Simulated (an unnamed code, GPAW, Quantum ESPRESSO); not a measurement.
# Bands by layer and vacuum level of bilayer T-SnBr2, part 6 of 6

How far below the vacuum do the levels of bilayer T-SnBr2 lie, and where along the normal do they sit? Spin–orbit coupling is left out of the bands unless a step names it.

unnamed code, Quantum ESPRESSO 7.5 and GPAW 26.7.0; DFT, LDA, plane-wave PAW, default files, scalar-relativistic (the session's first sound run).

So far. Step 3 (Relaxing the atoms): Moves this large partly reflect the lattice, which isn't this functional's own: the parent crystal stands at -2.1 GPa. Step 4 (Layer-resolved bands, DOS and potential): The largest force component on a free atom is 0.070 eV/Å. The relaxation held a dispersion term that this run leaves out, so the two needn't agree; the term doesn't enter the levels.

### Step 9. GPAW, plane waves

This step: DFT, LDA, PAW datasets of GPAW, plane waves, scalar-relativistic (GPAW 26.7.0).

GPAW, with its own PAW datasets and plane waves, is a further check on the main run's cell.

run.py

```python
import json
import numpy as np
from ase import Atoms
from ase.parallel import paropen
from gpaw import GPAW, PW, FermiDirac, Mixer, MixerDif, setup_paths

atoms = Atoms(['Br', 'Sn', 'Br', 'Br', 'Sn', 'Br'],
              cell=[[4.32981, 0.0, 0.0], [-2.164905, 3.749725, 0.0], [0.0, 0.0, 24.905507]],
              scaled_positions=[[0.333333, 0.666667, 0.675628], [0.0, 0.0, 0.612621], [0.666667, 0.333333, 0.549715], [0.333333, 0.666667, 0.450285], [-0.0, -0.0, 0.387379], [0.666667, 0.333333, 0.324372]],
              pbc=(True, True, True))
params = dict(mode=PW(420),
              xc='LDA',
              kpts={'size': (6, 6, 1), 'gamma': True},
              occupations=FermiDirac(0.02),
              nbands=-12,
              maxiter=200,
              txt='gs.txt',
              mixer=Mixer(0.05, 8, 80))
atoms.calc = calc = GPAW(**params)
atoms.get_potential_energy()
ef = calc.get_fermi_level()
nk, ns = len(calc.get_ibz_k_points()), calc.get_number_of_spins()
out = dict(free=atoms.get_potential_energy(force_consistent=True), ef=ef, nel=calc.get_number_of_electrons(), cell=atoms.cell[:], frac=atoms.get_scaled_positions(wrap=False),
           eig=[[calc.get_eigenvalues(k, s) for k in range(nk)] for s in range(ns)], forces=atoms.get_forces(apply_constraint=False))
out['v'] = calc.get_electrostatic_potential().mean(axis=(0, 1))
out['site_potential'] = calc.get_atomic_electrostatic_potentials()
dos = calc.dos(shift_fermi_level=False)
e = ef + np.arange(-30, 12, 0.05)
out['e'], out['dos'] = e - ef, dos.raw_dos(e, width=0.12)
kpts = [[0.333333, 0.333333, 0.0], [0.316667, 0.316667, 0.0], [0.3, 0.3, 0.0], [0.283333, 0.283333, 0.0], ..., [0.35, 0.3, 0.0]]  # list cut here
bands = calc.fixed_density(kpts=kpts, symmetry='off', txt='bands.txt', convergence={'bands': -3})
out['band_e'] = [[bands.get_eigenvalues(k, s) for k in range(len(kpts))] for s in range(ns)]
bands.write('bands.gpw', mode='all')
with paropen('out.json', 'w') as f:
    json.dump(out, f, default=lambda a: a.tolist())
```

On the command line:

```console
$ OMP_NUM_THREADS=1 mpirun -n 4 gpaw python run.py > run.log
```

Numbers of over 12 decimals in the logs are rounded to 6 here.

Log:

```text
__  _  _
 | _ |_)|_||  |
 |__||  | ||/\| - 26.7.0

units:  Angstrom and eV
cores:  4
OpenMP: True

Versions:

Paths:

Git-hashes:

OMP_NUM_THREADS: 1

Environment variables:
  GPAW_CPUPY:          False
  GPAW_DEBUG:          False
  GPAW_MPI_BACKEND:    cgpaw
  GPAW_MPI_OPTIONS:    None
  GPAW_NO_C_EXTENSION: False
  GPAW_NO_GPU_MPI:     False
  GPAW_TRACE:          False
  GPAW_USE_GPUS:       False

Input parameters:
  mode=PW(ecut=420.0),
  kpts=MonkhorstPack(size=(6, 6, 1), gamma=True),
  maxiter=200,
  mixer=Pulay(name='pulay', nmaxold=8, beta=0.05, weight=80, sigma=0.015, g_ss=None),
  nbands=-12,
  occupations=Occupations(name='fermi-dirac', width=0.02, fixmagmom=False),
  xc=XC(name='LDA')

Diagonalizing LCAO Hamiltonian
Converting LCAO to pw mode

         Br

       Sn
             Br

         Br

       Sn
             Br

Atoms  # Å, Bohr magnetons
|   | symbol |         x |        y |         z |    initial magnetic moments |
|---|--------|-----------|----------|-----------|-----------------------------|
| 0 |     Br | -0.000002 | 2.499818 | 16.826858 | ( 0.0000,  0.0000,  0.0000) |
| 1 |     Sn |  0.000000 | 0.000000 | 15.257637 | ( 0.0000,  0.0000,  0.0000) |
| 2 |     Br |  2.164907 | 1.249907 | 13.690931 | ( 0.0000,  0.0000,  0.0000) |
| 3 |     Br | -0.000002 | 2.499818 | 11.214576 | ( 0.0000,  0.0000,  0.0000) |
| 4 |     Sn |  0.000000 | 0.000000 |  9.647870 | ( 0.0000,  0.0000,  0.0000) |
| 5 |     Br |  2.164907 | 1.249907 |  8.078649 | ( 0.0000,  0.0000,  0.0000) |

Unit cell  # Å
| periodic |         x |        y |         z |   lengths |     angles |
|----------|-----------|----------|-----------|-----------|------------|
|      yes |  4.329810 | 0.000000 |  0.000000 |  4.329810 |  90.000000 |
|      yes | -2.164905 | 3.749725 |  0.000000 |  4.329810 |  90.000000 |
|      yes |  0.000000 | 0.000000 | 24.905507 | 24.905507 | 120.000003 |

Number of symmetries: 2
Symmetry operations  # r_c * U_cc + t_c -> r_c
|   | kind |            matrix            |
|---|------|------------------------------|
| 0 |  E   |  1, 0, 0,  0, 1, 0,  0, 0, 1 |
| 1 |  i   | -1, 0, 0,  0,-1, 0,  0, 0,-1 |

BZ-sampling:
  Number of BZ points: 36
  Number of IBZ points: 20

  Monkhorst-Pack size: [6, 6, 1]
  Monkhorst-Pack shift: [0.083333, 0.083333, 0.0]

K-points  # in reciprocal-cell coordinates
|     |                                coordinates |     weight |
|-----|--------------------------------------------|------------|
|   0 | (  0.00000000,   0.00000000,   0.00000000) | 0.02777778 |
|   1 | (  0.00000000,   0.16666667,   0.00000000) | 0.05555556 |
|   2 | (  0.00000000,   0.33333333,   0.00000000) | 0.05555556 |
|   3 | (  0.00000000,   0.50000000,   0.00000000) | 0.02777778 |
|   4 | (  0.16666667,  -0.33333333,   0.00000000) | 0.05555556 |
|   5 | (  0.16666667,  -0.16666667,   0.00000000) | 0.05555556 |
|   6 | (  0.16666667,   0.00000000,   0.00000000) | 0.05555556 |
|   7 | (  0.16666667,   0.16666667,   0.00000000) | 0.05555556 |
|   8 | (  0.16666667,   0.33333333,   0.00000000) | 0.05555556 |
|   9 | (  0.16666667,   0.50000000,   0.00000000) | 0.05555556 |
| ... |                                            |            |
|  19 | (  0.50000000,   0.50000000,   0.00000000) | 0.02777778 |

Plane wave coefficients: 7937
Cutoff: 420.0 eV

Spin-components: 1 (collinear spins)
Bands:           40
Projectors:      32
Spin-degeneracy: 2
Datatype:        complex128

  Storage: CPU
  Wave functions: 101_593_600 bytes (25_398_400 per core)
  Projectors: 66_035_840 bytes (16_508_960 per core)

Parallelization:
  kpt:    4
  domain: 1
  band:   1

Density:
  Valence electrons: 56.0
  Components: 1
  Grid points: [ 21  21 120]
  Charge: 0.0  # |e|

Potential:
  Grid points: [ 21  21 120]

species:
  Br:
    name:    Bromine
    Z:       35.0
    valence: 7
    core:    28
    charge:  0.0  # [|e|]
    file:    Br.LDA.gz
    compensation charges:
      type: gauss
      rc: 0.35  # [Å]
      lmax: 2
    cutoffs:
      filter: 1.98  # [Å]
      core: 2.38  # [Å]
    projectors
    | kind |    occ | energy [eV] | rcut [Å] |
    |------|--------|-------------|----------|
    |   4s |  2.000 |     -20.306 |    1.111 |
    |   4p |  5.000 |      -8.003 |    1.111 |
    |    s |        |       6.906 |    1.111 |
    |    p |        |      19.208 |    1.111 |
    |    d |        |       0.000 |    1.111 |

    Using partial waves for Br as LCAO basis

  Sn:
    name:    Tin
    Z:       50.0
    valence: 14
    core:    36
    charge:  0.0  # [|e|]
    file:    Sn.LDA.gz
    compensation charges:
      type: gauss
      rc: 0.38  # [Å]
      lmax: 2
    cutoffs:
      filter: 2.23  # [Å]
      core: 2.35  # [Å]
    projectors
    | kind |    occ | energy [eV] | rcut [Å] |
    |------|--------|-------------|----------|
    |   5s |  2.000 |     -10.799 |    1.201 |
    |   5p |  2.000 |      -3.869 |    1.270 |
    |   4d | 10.000 |     -25.910 |    1.185 |
    |    s |        |      16.413 |    1.201 |
    |    p |        |      23.342 |    1.270 |
    |    d |        |       1.302 |    1.185 |

    Using partial waves for Sn as LCAO basis

Reference energy: -618981.351175  # eV

eigensolver:
  PPCG
  Converge bands: occupied
  niter=2

density mixing:
  Pulay-Mixer
  Linear mixing parameters: 0.05
  Old densities: 8
  Fourier metric: weight=80, sigma=0.015

occupation numbers:
  Fermi-Dirac:
    width: 0.0200  # eV

poisson solver:
  ecut: 3360.0  # eV

xc functional:
  name: None

convergence criteria:
- Maximum [total energy] change in last 3 cyles: 0.0005 eV / valence electron
- Maximum integral of absolute [dens]ity change: 0.0001 electrons / valence electron
- Maximum integral of absolute [eigenst]ate change: 4e-08 eV^2 / valence electron
maximum number of iterations: 200

SCF iterations
|iter     |      energy | eigst |  dens |
|---------|-------------|-------|-------|
|iter:   1|  -22.239584 | -0.10 |       |
|iter:   2|  -22.169200 | -1.85 | -1.34 |
|iter:   3|  -21.851735 | -2.22 | -1.40 |
|iter:   4|  -21.838308 | -2.37 | -1.67 |
|iter:   5|  -21.799135 | -3.09 | -1.81 |
|iter:   6|  -21.800755 | -3.55 | -2.10 |
|iter:   7|  -21.804609c| -3.40 | -2.21 |
|iter:   8|  -21.795818c| -3.58 | -2.28 |
|iter:   9|  -21.795882c| -4.91 | -3.05 |
|iter:  10|  -21.795731c| -6.12 | -3.05 |
|iter:  11|  -21.795659c| -6.14 | -3.33 |
|iter:  12|  -21.795659c| -7.26 | -4.12c|
|iter:  13|  -21.795658c| -7.59c| -4.23c|

Converged in 13 steps
Energy contributions relative to reference atoms: (reference = -618981.351175)

Energy contributions:
  Kinetic:          34.794934
  Coulomb:         -35.584922
  Zero:             -0.064517
  External:          0.000000
  Xc:              -20.941153
  Entropy:          -0.000000
  Spinorbit:         0.000000
  ----------------------------
  Free energy:     -21.795658
  Extrapolated:    -21.795658

dipole moment: (-14.830232, -25.686712, -0.000046)  # |e|*Ang

Fermi level: -1.143
Eigenvalues  # (at kpt = [0.000, 0.000, 0.000])
| band index |      eig [eV] | occ [0-2] |
|------------|---------------|-----------|
|          0 |       -22.895 |     2.000 |
|        ... |               |           |
|         20 |        -4.256 |     2.000 |
|         21 |        -4.191 |     2.000 |
|         22 |        -4.191 |     2.000 |
|         23 |        -4.067 |     2.000 |
|         24 |        -4.067 |     2.000 |
|         25 |        -3.798 |     2.000 |
|         26 |        -3.358 |     2.000 |
|         27 |        -2.579 |     2.000 |
|         28 |        -0.638 |     0.000 |
|         29 |        -0.404 |     0.000 |
|         30 |         0.959 |     0.000 |
|         31 |         0.959 |     0.000 |
|         32 |         1.187 |     0.000 |
|         33 |         1.187 |     0.000 |
|         34 |         3.542 |     0.000 |
|         35 |         3.605 |     0.000 |
|        ... |               |           |
|         39 |         5.413 |     0.000 |

Gap: 1.446 eV
Transition (v -> c):
  (s=0, k=14, n=27, [0.33, 0.33, 0.00]) -> (s=0, k=0, n=28, [0.00, 0.00, 0.00])
Direct/indirect transitions are different
Direct gap: 1.940 eV
Transition at: (s=0, k=0, n=27, [0.00, 0.00, 0.00])

Forces  # eV/Ang
|        x |        y |        z |
|----------|----------|----------|
|  0.00000 |  0.00001 |  0.06849 |  # Br   0
|  0.00000 | -0.00001 |  0.05238 |  # Sn   1
|  0.00000 | -0.00000 |  0.03618 |  # Br   2
| -0.00000 |  0.00000 | -0.03618 |  # Br   3
| -0.00000 |  0.00001 | -0.05238 |  # Sn   4
| -0.00000 | -0.00001 | -0.06849 |  # Br   5

```

This step gave:

```
free energy                                                         : -21.80 eV
Fermi energy                                                        : -1.143 eV
gap on the k-mesh                                                   : 1.446 eV
ionisation potential, upper face                                    : 6.186 eV
upper vacuum level less the lowest empty level (Kohn–Sham affinity) : 4.740 eV
ionisation potential, lower face                                    : 6.186 eV
```

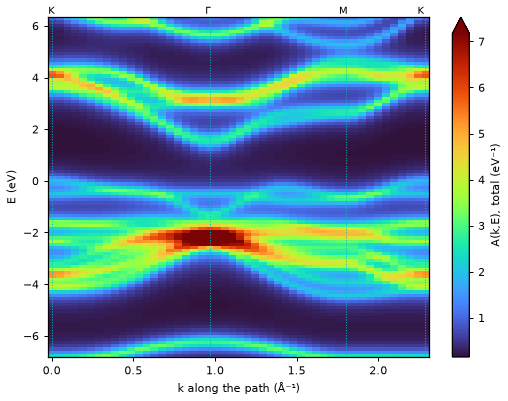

A(k,E), total over k along the path and E. Zero: valence-band maximum.

Peaks of A(k,E) at the labelled points: for each region the eleven nearest the zero at most, each over 6 % of that point's highest, and the highest may be left out; weight and spread sum the levels within three half widths or 0.3 eV, so near peaks share levels. Peaks of the spectral function, the first 40 of 77 rows:

```csv
point,weight on,E (eV),A (1/eV),weight near the peak,rms spread of levels (eV)
K,total,-4.1,4.024,5,0.244
K,total,-3.62,5.585,6,0.336
K,total,-3.18,2.758,4,0.206
K,total,-2.32,3.72,2,0
K,total,-1.66,3.624,2,0
K,total,-0.52,1.995,2,0.258
K,total,-0.02,1.927,2,0.258
K,total,3.64,4.093,5,0.235
K,total,4.1,6.018,6,0.258
K,top,-4.08,1.026,1.472,0.231
K,top,-3.62,1.814,1.762,0.316
K,top,-2.34,1.262,0.699,0
K,top,-1.66,0.948,0.503,0
K,top,-0.52,0.652,0.637,0.258
K,top,-0.02,0.59,0.637,0.258
K,top,3.64,1.501,1.782,0.239
K,top,4.1,2.036,2.077,0.26
K,middle,-4.1,1.971,2.055,0.251
K,middle,-3.62,1.958,2.477,0.357
K,middle,-3.18,1.087,1.413,0.216
K,middle,-2.32,1.197,0.603,0
K,middle,-1.66,1.727,0.994,0
K,middle,-0.52,0.69,0.725,0.257
K,middle,-0.02,0.747,0.725,0.257
K,middle,3.64,1.091,1.435,0.224
K,middle,4.1,1.946,1.846,0.248
Γ,total,-6.26,2.836,2,0.075
Γ,total,-2.12,10.14,10,0.224
Γ,total,-1.32,2.737,2,0.22
Γ,total,-0.5,1.99,1,0
Γ,total,1.6,2.553,2,0.117
Γ,total,3.14,4.912,4,0.114
Γ,total,5.66,3.256,2,0.032
Γ,top,-6.26,1.087,0.77,0.075
Γ,top,-2.12,3.338,2.792,0.199
Γ,top,-1.3,0.997,0.794,0.22
Γ,top,-0.5,0.553,0.265,0
Γ,top,1.52,0.777,0.6,0.117
Γ,top,3.18,1.914,1.566,0.114
Γ,top,5.66,1.227,0.769,0.031
```

The planar mean, electrostatic potential oscillates, so the rows of the table below give means over windows of 1.82 Å about each position, cut where the curve ends. Its maxima inside the range that stand out by 2 % of the span (Å: eV): 8.8: -1.69, 10.5: -1.75, 12.5: 4.76, 14.4: -1.75, 16.1: -1.69. Its minima: 8.1: -7.79, 9.7: -9.91, 11.2: -7.84, 13.7: -7.84, 15.3: -9.91, 16.8: -7.79.

From the valence-band maximum. Table of planar mean, electrostatic potential by z; means over each step:

```csv
z (Å),"planar mean, electrostatic potential (eV)"
0.91,6.19
2.73,6.19
4.55,6.18
6.37,5.69
8.19,-3.27
10.01,-5.54
11.83,-0.455
13.65,-2.80
15.47,-5.38
17.29,-0.985
19.11,6.10
20.93,6.19
22.75,6.19
24.57,6.19
```

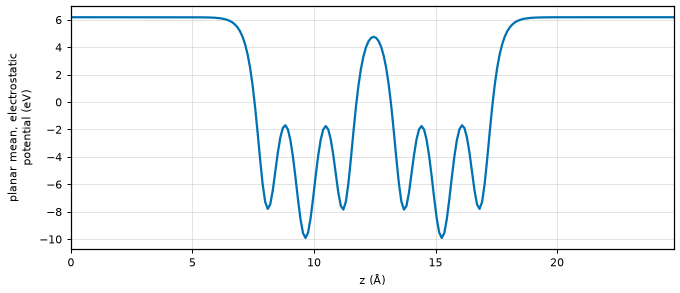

Planar mean, electrostatic potential, plotted against z.

The DOS has structure finer than the step of the table below, so its rows give means over 1 eV, whole bins alone (the curve runs from -22.2 to 6.19 eV). Peaks (eV: height): -20.8: 92.3, -14.3: 17.6, -1.8: 11.3.

The DOS by E, zero at the valence-band maximum; means over each step:

```csv
E (eV),DOS (states/eV/cell)
-21,20.0
-20,0.0128
-19,0
-18,0
-17,0
-16,0
-15,2.26
-14,5.74
-13,0
-12,0
-11,0
-10,0
-9,0
-8,0
-7,3.16
-6,0.840
-5,0.0577
-4,4.27
-3,6.64
-2,8.76
-1,1.99
0,2.29
1,0.0413
2,1.10
3,4.46
4,5.99
5,0.711
```

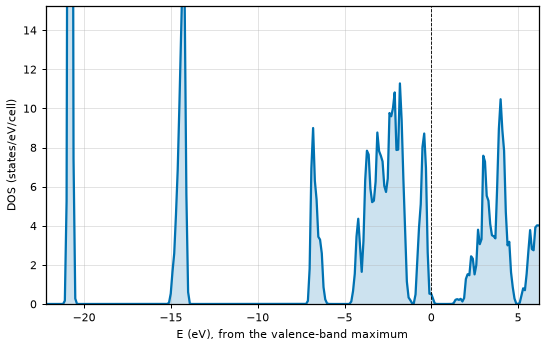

DOS against E. The peaks of deep states run off the scale.

Levels are drawn here with a half width of 0.2 eV, so heights of A(k,E) don't compare between steps with other widths.

### Step 10. Cross-check between programs

Each program ran the same cell and functional with its own potentials and basis. Levels are from each run's zero of energy.

```csv
quantity,unnamed code,QE,GPAW
"ionisation potential, upper face (eV)",6.19,6.19,6.19
level at K (eV),-2.33,-2.33,-2.33
level at K (eV),-1.65,-1.65,-1.65
level at K (eV),-0.52,-0.52,-0.52
level at K (eV),0.00,0.00,0.00
level at Γ (eV),-1.27,-1.27,-1.27
level at Γ (eV),-0.49,-0.49,-0.49
level at Γ (eV),1.45,1.45,1.45
level at Γ (eV),1.69,1.68,1.68
level at M (eV),-1.93,-1.93,-1.94
level at M (eV),-1.81,-1.81,-1.82
level at M (eV),-0.70,-0.70,-0.70
level at M (eV),-0.60,-0.60,-0.60
```

### Step 11. Another try

In this try the input is made faulty on purpose, to show what that does.

This step: DFT, LDA, plane-wave PAW, default files, scalar-relativistic; changed: hamiltonian.hubbard = {"sites": [{"species": "Br", "l": "p", "u_eff": -5.0}]}, scf.max_iter = 75 (unnamed code).

input.yaml

```yaml
crystal:
  lattice:
    - [4.3298098378, 0.0, 0.0]
    - [-2.1649049189, 3.7497253131, 0.0]
    - [0.0, 0.0, 24.9055074935]
  atoms:
    - { symbol: Br, position: [0.3333333333, 0.6666666667, 0.675628366] }
    - { symbol: Sn, position: [0.0, 0.0, 0.6126205708] }
    - { symbol: Br, position: [0.6666666667, 0.3333333333, 0.5497150145] }
    - { symbol: Br, position: [0.3333333333, 0.6666666667, 0.4502849855] }
    - { symbol: Sn, position: [0.0, 0.0, 0.3873794292] }
    - { symbol: Br, position: [0.6666666667, 0.3333333333, 0.324371634] }
kpoints:
  mp_grid: { grid: [6, 6, 1] }
scf:
  occupations: { method: fermi_dirac, width: 0.02 }
  n_extra_bands: 12
  max_iter: 75
hamiltonian:
  xc: lda
  pseudopotentials: { kind: paw }
  hubbard: { sites: [{ species: Br, l: p, u_eff: -5.0 }] }
output:
  forces: true
  write_potential: true
  volumetric_format: []
  dos:
    projected: true
    de: 0.05
    e_range: [-30, 12]
    method: { smearing: { sigma: 0.12, scheme: gaussian } }
```

On the command line:

```console
$ dft run input.yaml --threads 4 --pin off --max-ram 12288MiB --backend cpu --events-out ev --progress --plain --runs-dir out
```

Log:

```text
Br: projections on atomic orbitals take those of the free atom [Ar 3d10] 4s2 4p5, of charge +0.00 (hamiltonian.pseudopotentials.projection_atoms); the dataset's partial waves leave at most 2.8e-6 of an orbital's norm unspanned inside its sphere
Sn: projections on atomic orbitals take those of the free atom [Kr] 4d10 5s2 5p2, of charge +0.00 (hamiltonian.pseudopotentials.projection_atoms); the dataset's partial waves leave at most 5.0e-6 of an orbital's norm unspanned inside its sphere
[...]
Crystal: 6 atoms, lattice volume = 404.356 Å³
Basis set: ecut = 420 eV, 7937 PW (Γ)
Bands: 40, of which v1, the nominal top of the filled ones, is band 28 counted from 1 (27 counted from 0)
Symmetry: 12 space group operations
[...]
k-points: 7 of 36
[...]
SCF iter   9: F=-22545.389808 eV  HF=-22545.389808 eV  |F-HF|=1.67e-8  |Δ(HF+E_count)|=   6.22e-8  Δρ=1.41e-6  dr2=2.43e-8  ethr=1.79e-10  ⟨swp⟩=16.9  Hψ=2426  notcnv=0
SCF 1 converged in 9 iterations: F = -22545.389808 eV  dr2 = 2.43e-8
[...]
SCF converged after 9 iterations
Free energy (F): -22545.389808 eV
[...]
Internal energy: -22545.389808 eV  (E = F + TS)
E sigma→0 (E₀):  -22545.389808 eV
Entropy (-TS):   -0.000000 eV (-0.000 meV/atom)
Fermi energy:    0.391386 eV
[...]
--- Forces (eV/Å), atoms counted from 1 ---
  atom   1  Br     0.00000000     0.00000000     0.08777621
  atom   2  Sn    -0.00000000    -0.00000000     0.03085406
  atom   3  Br    -0.00000000    -0.00000000    -0.12033723
  atom   4  Br    -0.00000000     0.00000000     0.12033723
  atom   5  Sn     0.00000000     0.00000000    -0.03085406
  atom   6  Br     0.00000000    -0.00000000    -0.08777621
  max |Σ_I F_I| component: 1.97e-17 eV/Å
--- Band table (eV; the first three rows and the last of 7) ---
  k-point 0: bands = [... 24 lower, -1.6074, -1.3098, -1.0534, -0.3832, 0.6716, 1.0497, 2.5369, 2.5369, ... 8 higher]
  k-point 1: bands = [... 24 lower, -1.4764, -1.1566, -0.5205, -0.3233, 1.3954, 1.6968, 2.4643, 2.8567, ... 8 higher]
  k-point 2: bands = [... 24 lower, -1.4425, -1.3934, -0.6396, -0.2493, 1.8103, 2.2254, 3.3545, 3.5301, ... 8 higher]
  k-point 6: bands = [... 24 lower, -1.2442, -1.2442, -0.4452, 0.0973, 3.2008, 3.2008, 3.6553, 3.7521, ... 8 higher]
Occupation matrices written to <dir>
```

Run time: 3.4 s. Hardware: 4 threads; peak memory 1 GiB; 12 s of CPU time.

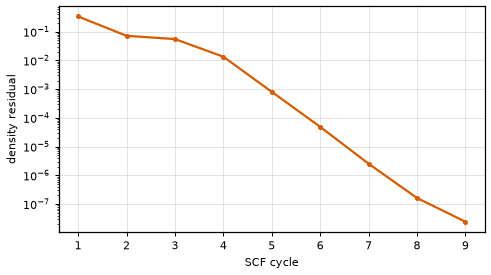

Residual by cycle in this run.

The run finished. A setting was moved off its sound value on purpose, so it serves as a test and not as the result.

The fault put into the input: an enormous or negative U (hamiltonian.hubbard).

The two runs compared:

```csv
quantity,this run,sound run,difference
Fermi energy (eV),0.39139,-0.50985,0.901
gap on the k-mesh (eV),0.57423,1.4506,-0.876
"ionisation potential, upper face (eV)",4.6325,6.1862,-1.55
upper vacuum level less the lowest empty level (Kohn–Sham affinity) (eV),4.0582,4.7357,-0.677
"ionisation potential, lower face (eV)",4.6325,6.1862,-1.55
```

The two runs differ clearly in the gap on the k-mesh: 0.574 eV against 1.45 eV.

### Step 12. What came out

```yaml
ionisation_potential: 6.19 eV
electron_affinity_kohn_sham: 4.74 eV
```

What this shows: The valence top of bilayer T-SnBr2 lies 6.19 eV below the vacuum and the lowest empty level 4.74 eV. The gap on the path is indirect, from K to Γ. At 21.2 eV the valence spectrum has its highest listed peaks within 10.8 eV at 0.5 eV (Br 4p) and 2.2 eV (Br 4p). At 1486.7 eV the valence spectrum has its highest listed peaks within 13 eV at 0.5 eV (Br 4p), 2.1 eV (Br 4p) and 6.7 eV (Sn 5s), and the deeper Sn 4d line at 20.8 eV is higher still (without the spin–orbit splitting that a measurement shows). The shell named is the one with most of the intensity, cross sections included, not always the one with most states there. In the main run, from 1486.7 eV towards hard X-rays the Br 4s share grows by 21 points, as its cross section falls more slowly with photon energy than those of the shells it gains on. The plane-wave programs agree on the ionisation potential, upper face to 0.01 eV. Over the 12 levels in this table, those of QE differ from the unnamed code's by 0.001 eV on average and 0.003 eV at most, matching each to the nearest level within 0.3 eV. Over the 12 levels in this table, those of GPAW differ from the unnamed code's by 0.003 eV on average and 0.005 eV at most, matching each to the nearest level within 0.3 eV. The structure comes from a computed Materials Project entry, not from a measurement. The in-plane lattice is the parent's, not this functional's own, and band edges are sensitive to such strain. Semilocal functionals put filled localised shells such as Sn 4d too near the top of the filled states. Spin–orbit coupling is left out, which matters for the heavy atoms here. The affinity uses the Kohn–Sham gap, which is too small, so the true affinity is lower and the true ionisation potential usually higher.

[Logs are printed without paths, hosts, clocks, repeated set-up lines and the standing remarks that a program may print on its own settings, such as how far it seeks lower states.]

[Hosts, paths, dates, database ids (printed as entryN), source tags and the programs' standing remarks are cut or masked in the printed files.]

[Maps of the electrostatic potential energy from the unnamed code leave out the sawtooth potential of an applied field or a dipole correction, so their vacuum need not be flat; work functions include it.]
